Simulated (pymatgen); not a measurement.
# What a change of the lattice constants does to the lines of Sr₃B₂S₆

Sr₃B₂S₆, monoclinic, space group C2/c (No. 15); a = 10.187 Å, b = 6.610 Å, c = 15.411 Å and β = 102.2°. Kinematic patterns for Cu Kα₁ radiation (1.5406 Å), computed for this cell and for copies with all axes scaled by −1.0 % and +2.0 %.

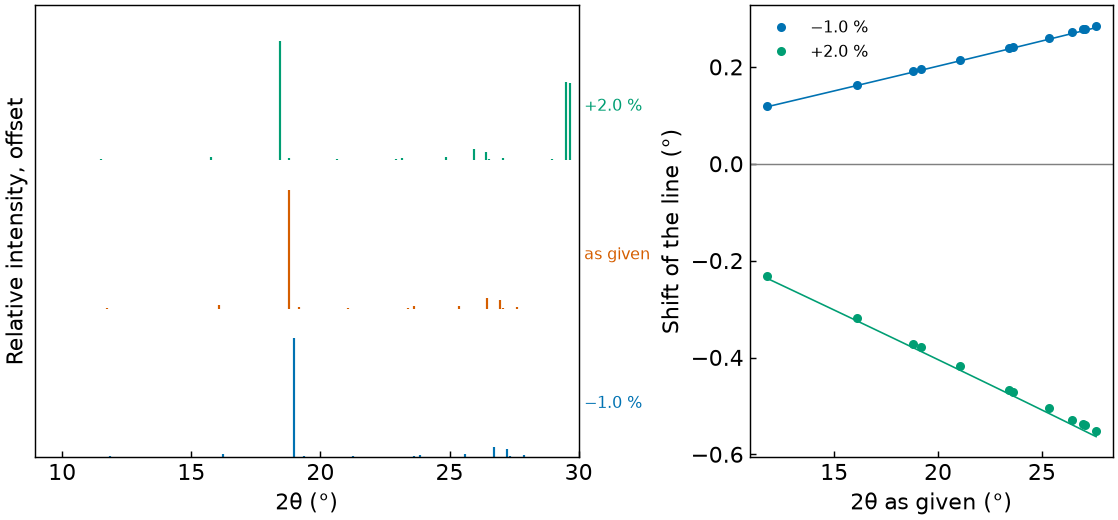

When every axis grows by 2.0 %, (002) at 11.74° moves by −0.23° and (021) at 27.61° by −0.55°. Differentiating Bragg's law gives Δ(2θ) = −2 tan θ · Δd/d (the curves on the right), so the same strain shifts lines at high angles most. That's why lattice constants are best taken from them.

Wall times of the underlying runs (pymatgen, X-ray powder pattern, Sr3B2S6): 3 runs, 1.4 to 1.5 s each, on 1 thread of Arm Neoverse V2, shared host.
